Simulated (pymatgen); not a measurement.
# CsHF₂: X-ray and neutron lines compared

CsHF₂ in the tetragonal space group I4/mcm; a = 6.113 Å and c = 7.778 Å (computed by DFT). The two patterns below are simulations from the same structure, for X-rays of 0.4138 Å and neutrons of 2.52 Å (without magnetic scattering). The axis Q = 4π sin θ/λ doesn’t depend on the wavelength, so lines of the same planes stand at the same place.

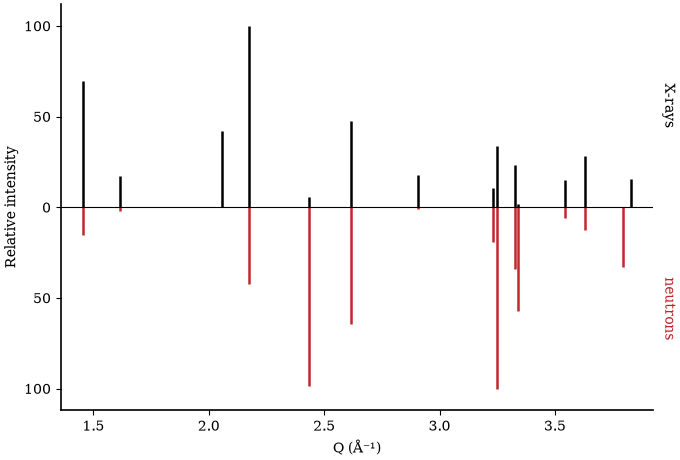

In the range that both cover, (112) (d = 2.891 Å) is the strongest line with X-rays and (310) (d = 1.933 Å) with neutrons. (211) goes from 6 % with X-rays to 98 % with neutrons. (112) goes from 100 % with X-rays to 43 % with neutrons. X-rays scatter from electrons, so Cs with 55 of them outweighs H with 1, and the atoms' scattering falls off towards high Q. Neutrons scatter from nuclei, without such a fall-off, and with scattering lengths that have nothing to do with the number of electrons: 5.4 fm for Cs, 5.7 fm for F and −3.7 fm for H. The negative sign of H means a phase opposite to that of the other nuclei. The X-ray pattern was computed with the atoms at rest, the neutron pattern with B factors of 0.8 to 1.6 Å². Both patterns are scaled to their strongest line in the range shown; lines under about 1 % are missing. Whether CsHF₂ takes this structure at room conditions isn't tested here.

What the underlying runs cost (pymatgen, CsHF2), all on 1 thread of Arm Neoverse V2, shared host:

| run | wall time |
| --- | --- |
| X-ray powder pattern | 1.2 s |
| neutron powder pattern | 1.2 s |
